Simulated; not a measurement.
# Phonon branches of CdS

Hawleyite (CdS, space group F4̄3m, No. 216), with a = 5.762 Å. The phonons were computed with LDA by density-functional perturbation theory on 4 × 4 × 4 wavevectors (a plane-wave cutoff of 1388 eV and 8 × 8 × 8 k-points). Acoustic and optical branches have colours of their own.

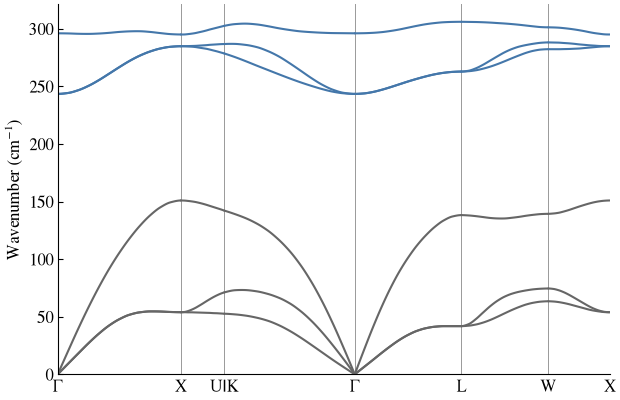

With two atoms in the primitive cell there are six branches, three of them acoustic. The highest frequency on these lines is 306 cm⁻¹, at L. Between 151 and 243 cm⁻¹ there are no modes; this gap parts the acoustic from the optical branches on these lines. Along Γ–X, for example, the two lowest branches coincide: they are the transverse acoustic pair, which reaches 53.9 cm⁻¹ at X. The slopes of the acoustic branches next to Γ give speeds of sound towards X of 1.9 km/s for the two transverse waves and 4.1 km/s for the longitudinal one. The LO–TO splitting is included. It puts the highest mode at Γ, approached from X, at 296 cm⁻¹; without it all modes there would lie at 243 cm⁻¹ or below.

The run (DFPT phonons, LDA, CdS, 2 atoms, k-mesh 8×8×8, cutoff 1387.8 eV, q-mesh 4×4×4) took 7.4 min on 4 threads of Intel Xeon 6975P-C (Granite Rapids), shared host.
